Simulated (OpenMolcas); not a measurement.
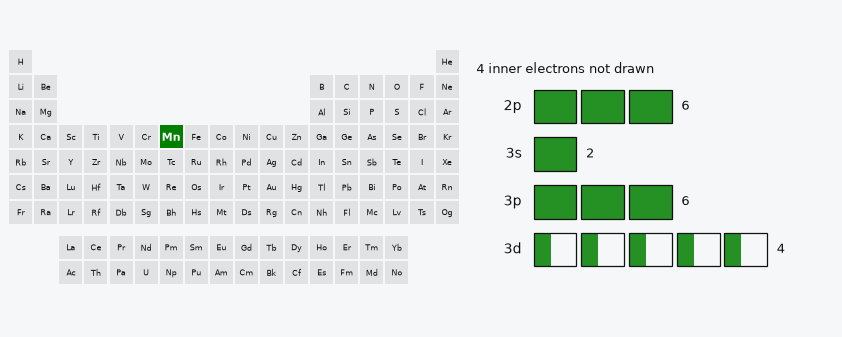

*Left, the place of manganese in the periodic table; right, the outer shells of the leading configuration of the lowest level: a box for each of the 2l + 1 orbitals, shaded by the share of the shell that is filled, with the electron count at the right.*

## Multiconfigurational calculation: Mn³⁺ (part 1 of 2)

System: Mn³⁺, among 5 point charges of −0.5 e at 2.03 Å, trigonal bipyramid (D3h), axial distortion 0.92, whose field is part of the energies.
Method: state-averaged CASSCF, active space 4 electrons in the shell 3d, basis ANO-RCC-VTZP, DKH2 scalar Hamiltonian, spin-orbit coupling by RASSI with atomic mean-field integrals (OpenMolcas).

### Input file
```
&GATEWAY
Coord
1

Mn 0.0 0.0 0.0
Basis=ANO-RCC-VTZP
Group=NoSym
NoMove
AngMom=0.0 0.0 0.0
AMFI
XField
5 Angstrom 0
2.030000 0.000000 0.000000 -0.500000
-1.015000 1.758032 0.000000 -0.500000
-1.015000 -1.758032 0.000000 -0.500000
0.000000 0.000000 1.867600 -0.500000
0.000000 0.000000 -1.867600 -0.500000
&SEWARD
&RASSCF
FileOrb=start.orb
Symmetry=1
Spin=5
nActEl=4 0 0
Inactive=9
Ras2=5
CIRoot=5 5 1
SDav=5
CIMx=300
Iter=120 100
PrWF=0.3
OrbListing=Nothing
MaxOrb=0
>>> COPY $Project.JobIph JOB001
&RASSCF
FileOrb=start.orb
Symmetry=1
Spin=3
nActEl=4 0 0
Inactive=9
Ras2=5
CIRoot=45 45 1
SDav=45
CIMx=300
Iter=120 100
PrWF=0.3
OrbListing=Nothing
MaxOrb=0
>>> COPY $Project.JobIph JOB002
&RASSCF
FileOrb=start.orb
Symmetry=1
Spin=1
nActEl=4 0 0
Inactive=9
Ras2=5
CIRoot=50 50 1
SDav=50
CIMx=300
Iter=120 100
PrWF=0.3
OrbListing=Nothing
MaxOrb=0
>>> COPY $Project.JobIph JOB003
&RASSI
NrOfJobIphs=3 5 45 50
1 2 3 4 5
1 2 3 4 5 6 7 8 9 10 11 12 13 14 15 16 17 18 19 20 21 22 23 24 25 26 27
28 29 30 31 32 33 34 35 36 37 38 39 40 41 42 43 44 45
1 2 3 4 5 6 7 8 9 10 11 12 13 14 15 16 17 18 19 20 21 22 23 24 25 26 27
28 29 30 31 32 33 34 35 36 37 38 39 40 41 42 43 44 45 46 47 48 49 50
IphNames
JOB001
JOB002
JOB003
EJob
SpinOrbit
DIPRint=1.0
SOCoupling=1000.0
Subsets=2
Property=9
'ANGMOM' 1 'ANGMOM' 2 'ANGMOM' 3 'MLTPL  1' 1 'MLTPL  1' 2 'MLTPL  1' 3
'AMFI' 1 'AMFI' 2 'AMFI' 3
SOProperty=3
'ANGMOM' 1 'ANGMOM' 2 'ANGMOM' 3
```

The file start.orb holds starting orbitals from an earlier step. A driver script formed the levels outside the program, from RASSI's spin-orbit matrix and the active-space energies, averaged over the components of each term or state.

Command:
```bash
OMP_NUM_THREADS=1 MOLCAS_MEM=1689 MOLCAS_PROJECT=a pymolcas a.inp > a.log  # once for each step of the input, in one work folder
```

### Output (extracts)
```
--- SEWARD ---
Basis set label: MN.ANO-RCC...6S5P3D2F1G.

      Electronic valence basis set:
      ------------------
      Associated Effective Charge  25.000000 au
      Associated Actual Charge     25.000000 au
      Nuclear Model: Point charge

      Shell  nPrim  nBasis  Cartesian Spherical Contaminant
         s      21       6        X
         p      15       5        X
         d      10       3                 X
         f       6       2                 X
         g       4       1                 X
                  Relativistic Douglas-Kroll-Hess integrals:
                    - DKH order of Hamiltonian: 2
                    - DKH order of Properties : 0
                  Atomic mean-field integrals
--- RASSCF ---
Wave function specifications:
      -----------------------------

      Number of closed shell electrons          18
      Number of electrons in active shells       4
      Max number of holes in RAS1 space          0
      Max nr of electrons in RAS3 space          0
      Number of inactive orbitals                9
      Number of active orbitals                  5
      Number of secondary orbitals              45
      Spin quantum number                      2.0
      State symmetry                             1
Orbital specifications:
      -----------------------

      Symmetry species                           1
                                                 a
      Frozen orbitals                            0
      Inactive orbitals                          9
      Active orbitals                            5
      RAS1 orbitals                              0
      RAS2 orbitals                              5
      RAS3 orbitals                              0
      Secondary orbitals                        45
      Deleted orbitals                           0
      Number of basis functions                 59
      Number of CSFs                             5
      Number of root(s) required                 5
      Iter CI   SX   CI       RASSCF       Energy    max ROT     max BLB   max BLB  Level Ln srch  Step   QN
          iter iter root      energy       change     param      element    value   shift minimum  type update
 Nr of preliminary CI iterations:   1
      Total energies have been shifted. Add                -1000.00 au
        1   1   11    0  -157.24413673    0.00E+00  -1.81E-01*   9  23 1 -3.36E-01*  0.00   0.00    SX    NO
        2   1   12    0  -157.40331039   -1.59E-01*  5.24E-02    8  22 1  2.27E-01*  0.16   0.00    SX    NO
        3   1   12    0  -157.42566621   -2.24E-02*  3.31E-02    9  23 1 -9.21E-02*  0.01   0.00    SX    NO
        4   1   12    0  -157.43028961   -4.62E-03* -1.98E-02    8  22 1  5.44E-02*  0.09   0.00    SX    NO
        5   1   11    0  -157.43190566   -1.62E-03*  7.09E-03    9  23 1 -2.96E-02*  0.04   0.65    QN   YES
        6   1    8    0  -157.43261354   -7.08E-04*  9.08E-05    9  23 1 -6.92E-04*  0.06   1.02    QN   YES
        7   1    7    0  -157.43261386   -3.17E-07*  3.94E-05   13  35 1  2.69E-05   0.06   0.95    QN   YES
        8   1    6    0  -157.43261386   -4.47E-09   1.22E-05   12  16 1  7.13E-06   0.06   0.82    QN   YES
      Convergence after  8 iterations
        9   1    6    0  -157.43261386   -3.08E-10   1.22E-05   12  16 1 -1.25E-06   0.06   0.82    QN   YES
      Natural orbitals and occupation numbers for root  1
      sym 1:   1.000000  -0.000000   1.000000   1.000000   1.000000
      Natural orbitals and occupation numbers for root  2
      sym 1:   1.000000   1.000000   1.000000   0.000000   1.000000
      Natural orbitals and occupation numbers for root  3
      sym 1:   1.000000   0.000000   1.000000   1.000000   1.000000
::    RASSCF root number  1 Total energy:  -1157.43845021
::    RASSCF root number  2 Total energy:  -1157.43257428
::    RASSCF root number  3 Total energy:  -1157.43257428
::    RASSCF root number  4 Total energy:  -1157.42973526
::    RASSCF root number  5 Total energy:  -1157.42973526
--- RASSCF ---
Wave function specifications:
      -----------------------------

      Number of closed shell electrons          18
      Number of electrons in active shells       4
      Max number of holes in RAS1 space          0
      Max nr of electrons in RAS3 space          0
      Number of inactive orbitals                9
      Number of active orbitals                  5
      Number of secondary orbitals              45
      Spin quantum number                      1.0
      State symmetry                             1
Orbital specifications:
      -----------------------

      Symmetry species                           1
                                                 a
      Frozen orbitals                            0
      Inactive orbitals                          9
      Active orbitals                            5
      RAS1 orbitals                              0
      RAS2 orbitals                              5
      RAS3 orbitals                              0
      Secondary orbitals                        45
      Deleted orbitals                           0
      Number of basis functions                 59
      Number of CSFs                            45
      Number of root(s) required                45
      Iter CI   SX   CI       RASSCF       Energy    max ROT     max BLB   max BLB  Level Ln srch  Step   QN
          iter iter root      energy       change     param      element    value   shift minimum  type update
 Nr of preliminary CI iterations:   1
      Total energies have been shifted. Add                -1000.00 au
        1   1   11    0  -157.26875711    0.00E+00  -1.60E-02   10  27 1 -1.69E-02*  0.06   0.00    SX    NO
        2   1   10    0  -157.26966247   -9.05E-04*  5.71E-03    8  21 1 -1.82E-02*  0.03   0.00    SX    NO
        3   1   10    0  -157.26979902   -1.37E-04* -3.58E-03    7  22 1  8.06E-03*  0.05   0.00    SX    NO
        4   1    9    0  -157.26984170   -4.27E-05*  1.97E-03    7  22 1 -5.24E-03*  0.04   0.00    SX    NO
        5   1    9    0  -157.26985595   -1.42E-05*  7.28E-04    8  21 1  3.00E-03*  0.04   0.63    QN   YES
        6   1    5    0  -157.26986345   -7.50E-06*  6.56E-06   10  27 1 -8.99E-06   0.04   1.00    QN   YES
        7   1    4    0  -157.26986345   -3.17E-10   5.77E-07    6  17 1  2.08E-06   0.04   1.06    QN   YES
      Convergence after  7 iterations
        8   1    4    0  -157.26986345   -4.32E-12   5.77E-07    6  17 1  3.86E-07   0.04   1.06    QN   YES
      Natural orbitals and occupation numbers for root  1
      sym 1:   0.866106   0.999845   0.866107   1.000155   0.267787
      Natural orbitals and occupation numbers for root  2
      sym 1:   0.866106   1.000155   0.866107   0.999845   0.267787
      Natural orbitals and occupation numbers for root  3
      sym 1:   0.765523   1.123197   0.765523   1.123197   0.222560
::    RASSCF root number  1 Total energy:  -1157.32942159
::    RASSCF root number  2 Total energy:  -1157.32942159
::    RASSCF root number  3 Total energy:  -1157.32894649
::    RASSCF root number  4 Total energy:  -1157.32894115
::    RASSCF root number  5 Total energy:  -1157.32635802
::    RASSCF root number  6 Total energy:  -1157.32635802
::    RASSCF root number  7 Total energy:  -1157.32633491
::    RASSCF root number  8 Total energy:  -1157.32633491
::    RASSCF root number  9 Total energy:  -1157.32445084
::    RASSCF root number 10 Total energy:  -1157.32445084
::    RASSCF root number 11 Total energy:  -1157.32396663
::    RASSCF root number 12 Total energy:  -1157.31617352
::    RASSCF root number 13 Total energy:  -1157.31451950
::    RASSCF root number 14 Total energy:  -1157.31451950
::    RASSCF root number 15 Total energy:  -1157.31163115
::    RASSCF root number 16 Total energy:  -1157.31163115
::    RASSCF root number 17 Total energy:  -1157.31089125
::    RASSCF root number 18 Total energy:  -1157.31089125
::    RASSCF root number 19 Total energy:  -1157.30947677
::    RASSCF root number 20 Total energy:  -1157.30947195
::    RASSCF root number 21 Total energy:  -1157.30721956
::    RASSCF root number 22 Total energy:  -1157.30130055
::    RASSCF root number 23 Total energy:  -1157.29972003
::    RASSCF root number 24 Total energy:  -1157.29972003
::    RASSCF root number 25 Total energy:  -1157.29850550
::    RASSCF root number 26 Total energy:  -1157.29850550
::    RASSCF root number 27 Total energy:  -1157.29756197
::    RASSCF root number 28 Total energy:  -1157.29756197
::    RASSCF root number 29 Total energy:  -1157.29544840
::    RASSCF root number 30 Total energy:  -1157.29544117
--- RASSCF ---
Wave function specifications:
      -----------------------------

      Number of closed shell electrons          18
      Number of electrons in active shells       4
      Max number of holes in RAS1 space          0
      Max nr of electrons in RAS3 space          0
      Number of inactive orbitals                9
      Number of active orbitals                  5
      Number of secondary orbitals              45
      Spin quantum number                      0.0
      State symmetry                             1
Orbital specifications:
      -----------------------

      Symmetry species                           1
                                                 a
      Frozen orbitals                            0
      Inactive orbitals                          9
      Active orbitals                            5
      RAS1 orbitals                              0
      RAS2 orbitals                              5
      RAS3 orbitals                              0
      Secondary orbitals                        45
      Deleted orbitals                           0
      Number of basis functions                 59
      Number of CSFs                            50
      Number of root(s) required                50
      Iter CI   SX   CI       RASSCF       Energy    max ROT     max BLB   max BLB  Level Ln srch  Step   QN
          iter iter root      energy       change     param      element    value   shift minimum  type update
 Nr of preliminary CI iterations:   1
      Total energies have been shifted. Add                -1000.00 au
        1   1   10    0  -157.18904239    0.00E+00  -7.58E-03   11  28 1 -7.80E-03*  0.04   0.00    SX    NO
        2   1   10    0  -157.18926853   -2.26E-04* -2.67E-03    7  22 1 -9.18E-03*  0.03   0.00    SX    NO
        3   1    9    0  -157.18930329   -3.48E-05*  1.67E-03    7  22 1  4.21E-03*  0.04   0.00    SX    NO
        4   1    9    0  -157.18931445   -1.12E-05* -9.34E-04    8  21 1 -2.75E-03*  0.03   0.00    SX    NO
        5   1    9    0  -157.18931832   -3.88E-06* -3.49E-04    7  22 1  1.60E-03*  0.03   0.63    QN   YES
        6   1    4    0  -157.18932045   -2.13E-06*  2.09E-06   11  28 1 -2.73E-06   0.03   1.00    QN   YES
        7   1    3    0  -157.18932045   -4.25E-11  -1.78E-07    6  17 1  9.23E-07   0.03   1.10    QN   YES
      Convergence after  7 iterations
        8   1    3    0  -157.18932045   -2.05E-12  -1.78E-07    9  23 1 -1.09E-07   0.03   1.10    QN   YES
      Natural orbitals and occupation numbers for root  1
      sym 1:   0.000000   1.000000   1.000000   1.000000   1.000000
      Natural orbitals and occupation numbers for root  2
      sym 1:   0.000000   1.000000   1.000000   1.000000   1.000000
      Natural orbitals and occupation numbers for root  3
      sym 1:   0.218189   1.269940   0.620965   1.269940   0.620965
::    RASSCF root number  1 Total energy:  -1157.27940318
::    RASSCF root number  2 Total energy:  -1157.27940318
::    RASSCF root number  3 Total energy:  -1157.27508809
::    RASSCF root number  4 Total energy:  -1157.27439693
::    RASSCF root number  5 Total energy:  -1157.27439693
::    RASSCF root number  6 Total energy:  -1157.27325121
::    RASSCF root number  7 Total energy:  -1157.27325121
::    RASSCF root number  8 Total energy:  -1157.27263896
::    RASSCF root number  9 Total energy:  -1157.27263896
::    RASSCF root number 10 Total energy:  -1157.27201934
::    RASSCF root number 11 Total energy:  -1157.27201934
::    RASSCF root number 12 Total energy:  -1157.27179981
::    RASSCF root number 13 Total energy:  -1157.27179479
::    RASSCF root number 14 Total energy:  -1157.26705908
::    RASSCF root number 15 Total energy:  -1157.26705604
::    RASSCF root number 16 Total energy:  -1157.26682030
::    RASSCF root number 17 Total energy:  -1157.26682030
::    RASSCF root number 18 Total energy:  -1157.26370651
::    RASSCF root number 19 Total energy:  -1157.26370651
::    RASSCF root number 20 Total energy:  -1157.26272314
::    RASSCF root number 21 Total energy:  -1157.26047088
::    RASSCF root number 22 Total energy:  -1157.26047088
::    RASSCF root number 23 Total energy:  -1157.23739980
::    RASSCF root number 24 Total energy:  -1157.22645878
::    RASSCF root number 25 Total energy:  -1157.22645878
::    RASSCF root number 26 Total energy:  -1157.22381401
::    RASSCF root number 27 Total energy:  -1157.22055174
::    RASSCF root number 28 Total energy:  -1157.22055174
::    RASSCF root number 29 Total energy:  -1157.19541974
::    RASSCF root number 30 Total energy:  -1157.19541844
```

(Continued in part 2.) Outcome of the run: converged.

Time and hardware: the OpenMolcas run behind this needed 17 s of wall time on one thread (processor not recorded).
